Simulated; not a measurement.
# H: short molecular dynamics

Aim: for H, follow short trajectories in a supercell.

Program: an electronic-structure code. Level of theory: DFT PBE, scalar-relativistic, plane waves, PAW. These are calculated values, not measurements.

### Step 1. Starting point

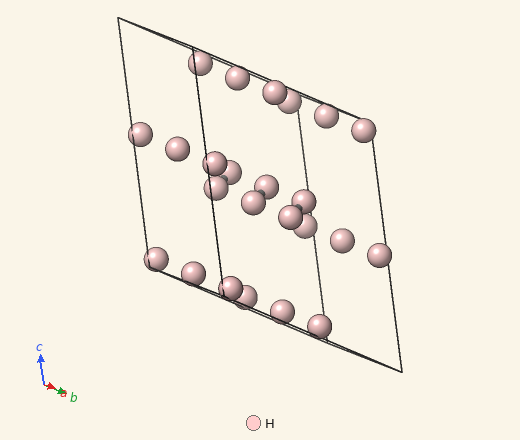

The starting structure, seen slightly off an axis (hydrogen pink). Atoms on the faces are drawn again on the opposite ones.

Structure file:

```cif
data_structure
_symmetry_space_group_name_H-M 'P 1'
_symmetry_Int_Tables_number 1
_cell_length_a 6.3119
_cell_length_b 6.3119
_cell_length_c 6.3119
_cell_angle_alpha 98.576
_cell_angle_beta 115.178
_cell_angle_gamma 115.178
_cell_volume 188.48
loop_
_atom_site_label
_atom_site_type_symbol
_atom_site_fract_x
_atom_site_fract_y
_atom_site_fract_z
_atom_site_occupancy
H1 H 0.50000 0.95493 0.45493 1
H2 H 0.50000 0.45493 0.45493 1
H3 H 0.00000 0.95493 0.45493 1
H4 H 0.00000 0.45493 0.45493 1
H5 H 0.50000 0.95493 0.95493 1
H6 H 0.50000 0.45493 0.95493 1
H7 H 0.00000 0.95493 0.95493 1
H8 H 0.00000 0.45493 0.95493 1
H9 H 0.50000 0.54507 0.04507 1
H10 H 0.50000 0.04507 0.04507 1
H11 H 0.00000 0.54507 0.04507 1
H12 H 0.00000 0.04507 0.04507 1
H13 H 0.50000 0.54507 0.54507 1
H14 H 0.50000 0.04507 0.54507 1
H15 H 0.00000 0.54507 0.54507 1
H16 H 0.00000 0.04507 0.54507 1
```

It goes back to an entry of the Materials Project, which need not be the stable form.

No relaxation comes first: the listed cell is the starting point.

### Step 2. The perfect supercell on the trajectory's mesh

Input file input.yaml:

```yaml
crystal:
  lattice:
    - [-3.38306894, 3.38306894, -4.11694798]
    - [-3.38306894, -3.38306894, 4.11694798]
    - [3.38306894, 3.38306894, 4.11694798]
  atoms:
    - { symbol: H, position: [0.5, 0.954931145, 0.454931145] }
    - { symbol: H, position: [0.5, 0.454931145, 0.454931145] }
    - { symbol: H, position: [0.0, 0.954931145, 0.454931145] }
    - { symbol: H, position: [0.0, 0.454931145, 0.454931145] }
    - { symbol: H, position: [0.5, 0.954931145, 0.954931145] }
    - { symbol: H, position: [0.5, 0.454931145, 0.954931145] }
    - { symbol: H, position: [0.0, 0.954931145, 0.954931145] }
    - { symbol: H, position: [0.0, 0.454931145, 0.954931145] }
    - { symbol: H, position: [0.5, 0.545068855, 0.045068855] }
    - { symbol: H, position: [0.5, 0.045068855, 0.045068855] }
    - { symbol: H, position: [0.0, 0.545068855, 0.045068855] }
    - { symbol: H, position: [0.0, 0.045068855, 0.045068855] }
    - { symbol: H, position: [0.5, 0.545068855, 0.545068855] }
    - { symbol: H, position: [0.5, 0.045068855, 0.545068855] }
    - { symbol: H, position: [0.0, 0.545068855, 0.545068855] }
    - { symbol: H, position: [0.0, 0.045068855, 0.545068855] }
  symmetry: { detect: false }
basis:
  ecutwfc: 420
kpoints:
  mp_grid: { grid: [2, 2, 2], shift: [0.5, 0.5, 0.5] }
hamiltonian:
  xc: pbe
scf:
  occupations: { method: gaussian, width: 0.1 }
output:
  forces: true
  stress: true
  eigenvalues: true
```

Launch:

```
$ dft run input.yaml --threads 4 --pin off --max-ram 5120MiB --backend cpu --events-out ev --progress --plain --runs-dir out
```

The log of the run, shortened:

```text
Warning: RAYON_NUM_THREADS=4 ignored (pool sized by the plan → 4); use --threads N
[...]
Pseudopotentials: kind: paw
Pseudopotential: H, paw, valence charge 1, recommended cutoff 420 eV (normal), H.paw
Functional definition: PBE
[...]
Crystal: 16 atoms, lattice volume = 188.476 Å³
Basis set: ecut = 420 eV, 3709 PW (Γ), exchange–correlation on 90×90×90 points (8 copies of the dense FFT grid, shifted against one another)
Bands: 24, of which v1, the nominal top of the filled ones, is band 8 counted from 1 (7 counted from 0)
Symmetry: 1 space group operations
k-points: 4 of 8 (time reversal used)
[...]
SCF iter   1: F=—  HF=-254.025451 eV  |F-HF|=—  |Δ(HF+E_count)|=         —  Δρ=6.30e-4  dr2=2.71e-4  ethr=1.77e-3  ⟨swp⟩=5.8  Hψ=460  notcnv=0  defer=2
[...]
SCF iter   6: F=-254.025929 eV  HF=-254.025929 eV  |F-HF|=7.95e-10  |Δ(HF+E_count)|=   2.34e-8  Δρ=5.56e-7  dr2=2.67e-10  ethr=2.91e-11  ⟨swp⟩=4.5  Hψ=252  notcnv=0
[...]
SCF converged after 6 iterations
Free energy (F): -254.025929 eV
[...]
E sigma→0 (E₀):  -254.025929 eV
Fermi energy:    -3.213484 eV
[...]
--- Forces (eV/Å), atoms counted from 1 ---
  atom   1  H      0.00000026    -0.00000002    -0.27740155
  atom   2  H     -0.00000022    -0.00000001    -0.27740101
  atom   3  H      0.00000022     0.00000003    -0.27740057
  atom   4  H     -0.00000029    -0.00000049    -0.27740297
  atom   5  H      0.00000002     0.00000001    -0.27740197
  atom   6  H     -0.00000018     0.00000045    -0.27740041
  atom   7  H     -0.00000005    -0.00000009    -0.27740365
  atom   8  H      0.00000018     0.00000011    -0.27739876
[...]
--- Stress (GPa, compression-positive) ---
        0.368279       0.000000       0.000000
        0.000000       0.368279      -0.000001
        0.000000      -0.000001       1.814348
  P = ⅓ Tr σ = 0.8503 GPa (8.503 kbar)
--- Band table (eV) ---
  k-point 0: bands = ["-9.3102", "-9.3102", "-9.3102", "-9.3102", "-8.3829", "-8.3829", "-8.3829", "-8.3829", "2.2768", "2.2768", "2.2768", "2.2768", "2.9273", "2.9273", "2.9273", "2.9273", "4.9097", "4.9097"]
[...]
```

It took 0.43 s on 4 threads of an x86-64 CPU, shared host; peak memory 0.41 GiB.

### Step 3. A trajectory at 200 K

150 steps of 0.25 fs with a Nosé–Hoover thermostat, velocities drawn for 200 K, at 1.00 times the reference volume.

Changes to input.yaml since step 2:

```diff
@@ -22,3 +22,2 @@
     - { symbol: H, position: [0.0, 0.045068855, 0.545068855] }
-  symmetry: { detect: false }
 basis:
@@ -30,3 +29,5 @@
 scf:
-  occupations: { method: gaussian, width: 0.1 }
+  occupations: { method: fermi_dirac, width: 0.02 }
+  lower_state_search: "off"
+  convergence: { dr2_threshold: 1.0e-07 }
 output:
@@ -34,2 +35,8 @@
   stress: true
-  eigenvalues: true
+md:
+  timestep: 0.25
+  n_steps: 150
+  ensemble: nvt_nose_hoover
+  temperature: 200.0
+  initial_velocities: maxwell_boltzmann
+  seed: 38786
```

Launch:

```
$ dft run input.yaml --threads 4 --pin off --max-ram 5120MiB --backend cpu --events-out ev --progress --plain --runs-dir out
```

The log of the run, shortened:

```text
Warning: md: disabling space-group detection — thermal motion breaks the input geometry's symmetry, so no spatial operation reduces the k-mesh or symmetrises the density; time reversal is kept, so that k and −k are solved as one point where they differ and the mesh holds both, and exact [...]
Warning: output.stress: scf.convergence.dr2_threshold = 1e-7 eV (the SCF's general default) is looser than the 1.6e-9 eV advised for a printed stress (1e-10 eV for each atom of the cell: 16). What an SCF threshold leaves in a stress goes as its square root, and in the free energy as the [...]
Warning: RAYON_NUM_THREADS=4 ignored (pool sized by the plan → 4); use --threads N
[...]
[... 3 set-up lines as earlier in the session ...]
[...]
Crystal: 16 atoms, lattice volume = 188.476 Å³
Basis set: ecut = 420 eV, 3709 PW (Γ), exchange–correlation on 90×90×90 points (8 copies of the dense FFT grid, shifted against one another)
Bands: 24, of which v1, the nominal top of the filled ones, is band 8 counted from 1 (7 counted from 0)
[... 1 set-up line as earlier in the session ...]
k-points: 4 of 8 (time reversal used)
[...]
SCF iter   1: F=—  HF=-254.024773 eV  |F-HF|=—  |Δ(HF+E_count)|=         —  Δρ=6.25e-4  dr2=2.61e-4  ethr=1.77e-3  ⟨swp⟩=5.8  Hψ=460  notcnv=0  defer=3
[...]
md step     0: t =     0.00 fs  T =   200.0 K  F+E_penalty+E_count = -254.02592854 eV  E_kin = 0.387780 eV  conserved = -253.63814855 eV  P_inst = 1.0847 GPa  (6 SCF iters)
[...]
md step    14: t =     3.50 fs  T =   190.8 K  F+E_penalty+E_count = -254.00806998 eV  E_kin = 0.370033 eV  conserved = -253.63805709 eV  P_inst = -0.0327 GPa  (3 SCF iters)
[...]
md step    28: t =     7.00 fs  T =   186.3 K  F+E_penalty+E_count = -253.99921455 eV  E_kin = 0.361300 eV  conserved = -253.63801201 eV  P_inst = 1.0645 GPa  (2 SCF iters)
[...]
md step    42: t =    10.50 fs  T =   169.7 K  F+E_penalty+E_count = -253.96676219 eV  E_kin = 0.329043 eV  conserved = -253.63796142 eV  P_inst = 0.1738 GPa  (3 SCF iters)
[...]
md step    56: t =    14.00 fs  T =   157.4 K  F+E_penalty+E_count = -253.94255152 eV  E_kin = 0.305187 eV  conserved = -253.63785241 eV  P_inst = 0.9160 GPa  (2 SCF iters)
md step    57: t =    14.25 fs  T =   158.8 K  F+E_penalty+E_count = -253.94519795 eV  E_kin = 0.307815 eV  conserved = -253.63789312 eV  P_inst = 1.0109 GPa  (2 SCF iters)
```

### Step 4. The log goes on: dynamics (nvt_nose_hoover) at 200 K, volume x 1.0

Output, continued, shortened:

```text
md step    58: t =    14.50 fs  T =   160.8 K  F+E_penalty+E_count = -253.94926444 eV  E_kin = 0.311840 eV  conserved = -253.63795685 eV  P_inst = 1.0894 GPa  (2 SCF iters)
[...]
md step    81: t =    20.25 fs  T =   138.9 K  F+E_penalty+E_count = -253.90605098 eV  E_kin = 0.269261 eV  conserved = -253.63804005 eV  P_inst = 0.3406 GPa  (2 SCF iters)
[...]
md step   104: t =    26.00 fs  T =   114.7 K  F+E_penalty+E_count = -253.85806525 eV  E_kin = 0.222419 eV  conserved = -253.63801078 eV  P_inst = 0.3264 GPa  (2 SCF iters)
[...]
md step   127: t =    31.75 fs  T =   106.4 K  F+E_penalty+E_count = -253.84040104 eV  E_kin = 0.206286 eV  conserved = -253.63807398 eV  P_inst = 1.1981 GPa  (2 SCF iters)
[...]
md step   149: t =    37.25 fs  T =    97.8 K  F+E_penalty+E_count = -253.82169623 eV  E_kin = 0.189672 eV  conserved = -253.63794638 eV  P_inst = 1.1695 GPa  (2 SCF iters)
[...]
Free energy (F): -253.826895 eV
[...]
E sigma→0 (E₀):  -253.826895 eV
Fermi energy:    -3.504599 eV
[...]
--- Forces (eV/Å), atoms counted from 1 ---
  atom   1  H      0.06333281    -0.03880045    -0.02491168
  atom   2  H      0.15264987     0.00655973     0.64942895
  atom   3  H     -0.29556082     0.50869310    -0.17044392
  atom   4  H      0.03134890    -0.05969666    -0.13751218
  atom   5  H     -0.77629006     0.73999593    -0.23113274
  atom   6  H     -0.15193012    -0.11363167    -0.14444966
  atom   7  H     -0.07381809    -0.11426854    -0.25003744
  atom   8  H     -0.00417590     0.08647572     0.04999322
[...]
--- Stress (GPa, compression-positive) ---
        1.145081      -0.306669       0.042668
       -0.306668       1.561745      -0.258642
        0.042670      -0.258637       0.711397
  P = ⅓ Tr σ = 1.1394 GPa (11.394 kbar)
--- MD trajectory: 150 steps, t = 0.0 → 37.5 fs ---
  final state: T = 100.5 K   F+E_penalty+E_count = -253.82689496 eV   E_kin = 0.194921 eV
  conserved energy: peak-to-peak 3.929e-4 eV (2.455e-5 eV/atom) over 37.5 fs
```

Wall time 28 s (4 threads of an x86-64 CPU, shared host); peak memory 0.44 GiB.

### Step 5. Traces and frames

One row in 8; energies are changes from the first frame, and the pressure holds the kinetic part:

```csv
time (fs),T (K),potential (meV/atom),conserved (meV/atom),pressure (GPa)
0.0,200,0.0,0.00,1.1
2.0,181,2.3,0.02,0.4
4.0,192,1.0,0.00,0.0
6.0,179,2.6,0.02,0.7
8.0,190,1.3,0.00,1.1
10.0,168,4.0,0.02,0.4
12.0,173,3.3,0.00,0.1
14.0,157,5.2,0.02,0.9
16.0,161,4.8,0.00,1.1
18.0,141,7.2,0.01,0.3
20.0,142,7.1,0.00,0.3
22.0,129,8.7,0.01,1.1
24.0,127,9.0,0.01,1.1
26.0,115,10.5,0.01,0.3
28.0,112,10.8,0.01,0.4
30.0,109,11.3,0.01,1.3
32.0,103,12.1,0.01,1.1
34.0,102,12.2,0.00,0.3
36.0,99,12.6,0.01,0.6
```

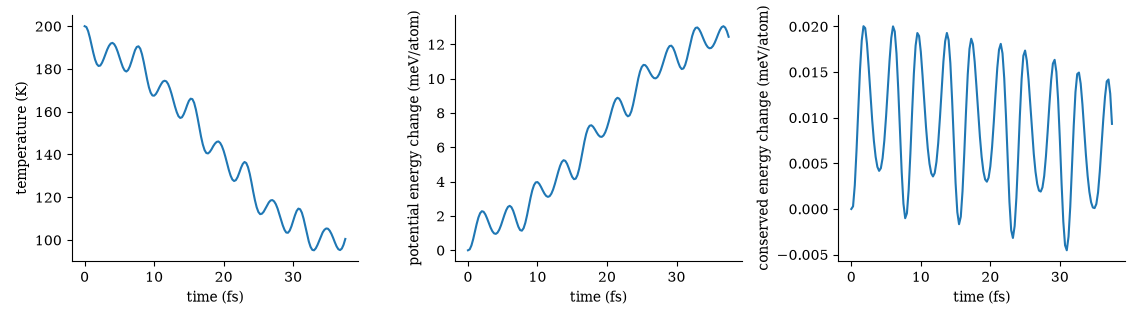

Traces against time.

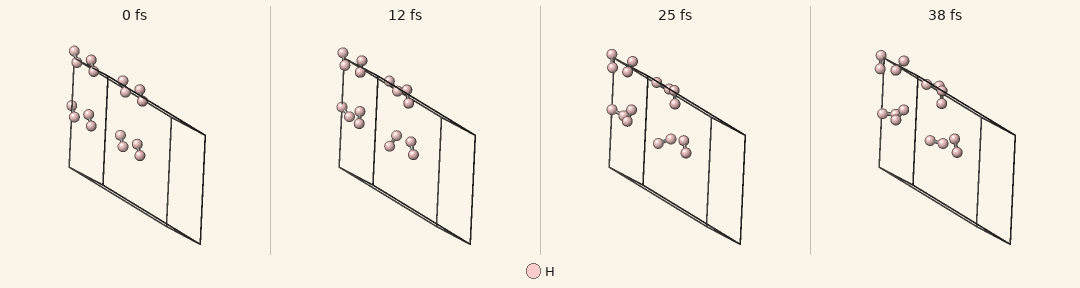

Four frames. Bonds are those of the first frame, kept until they stretch by 40 %. Each atom of the cell is drawn once.

Positions and forces at chosen times:

```xyz
16
Lattice="-3.383 3.383 -4.117 -3.383 -3.383 4.117 3.383 3.383 4.117" Properties=species:S:1:pos:R:3:forces:R:3 pbc="T T T" time_fs=25.0 T_K=113
H    -3.452   -0.269    4.112    0.025    0.028   -0.056
H    -1.541    2.163    1.576   -0.261   -0.255   -1.176
H    -1.773   -1.154    5.665    0.205   -0.441    0.446
H     0.069   -0.141    4.089    0.023   -0.031   -0.127
H    -1.897    1.856    6.010    0.587   -0.517    0.538
H     0.102    2.954    3.720    0.059    0.071    0.125
H    -0.185   -0.413    7.799    0.049    0.056    0.185
H     1.617    1.283    6.003    0.104   -0.074   -0.219
H    -2.963   -0.142    0.222   -0.069   -0.032   -0.071
H    -1.420    1.428   -1.780   -0.612    0.547   -0.533
H    -2.015   -1.784    2.509   -0.075    0.177    0.264
H    -0.023   -0.198    0.270   -0.033   -0.030   -0.141
H    -1.404    2.264    2.272    0.211    0.080    1.248
H    -0.433    3.755    0.125    0.042    0.029   -0.052
H    -0.093    0.191    4.738   -0.009    0.057   -0.007
H     1.878    1.738    2.075   -0.245    0.338   -0.428
16
Lattice="-3.383 3.383 -4.117 -3.383 -3.383 4.117 3.383 3.383 4.117" Properties=species:S:1:pos:R:3:forces:R:3 pbc="T T T" time_fs=37.5 T_K=100
H    -3.546   -0.167    4.284    0.063   -0.039   -0.025
H    -1.510    2.250    1.557    0.153    0.007    0.649
H    -1.798   -1.031    5.712   -0.296    0.509   -0.170
H     0.104   -0.189    4.187    0.031   -0.060   -0.138
H    -1.918    1.891    6.192   -0.776    0.740   -0.231
H     0.183    2.799    3.790   -0.152   -0.114   -0.144
H    -0.247   -0.603    7.841   -0.074   -0.114   -0.250
H     1.575    1.184    6.171   -0.004    0.086    0.050
H    -2.800   -0.199    0.164    0.127    0.157    0.204
H    -1.412    1.398   -1.897    0.747   -0.712    0.239
H    -2.121   -1.748    2.565    0.031    0.048   -0.002
H    -0.036   -0.264    0.231    0.105    0.168    0.290
H    -1.302    2.379    2.285   -0.201   -0.219   -0.574
H    -0.469    3.802   -0.181    0.006    0.077   -0.082
H    -0.125    0.308    4.694    0.002    0.093   -0.008
H     1.888    1.722    1.809    0.239   -0.628    0.192
```

[end of part 1 of 2]
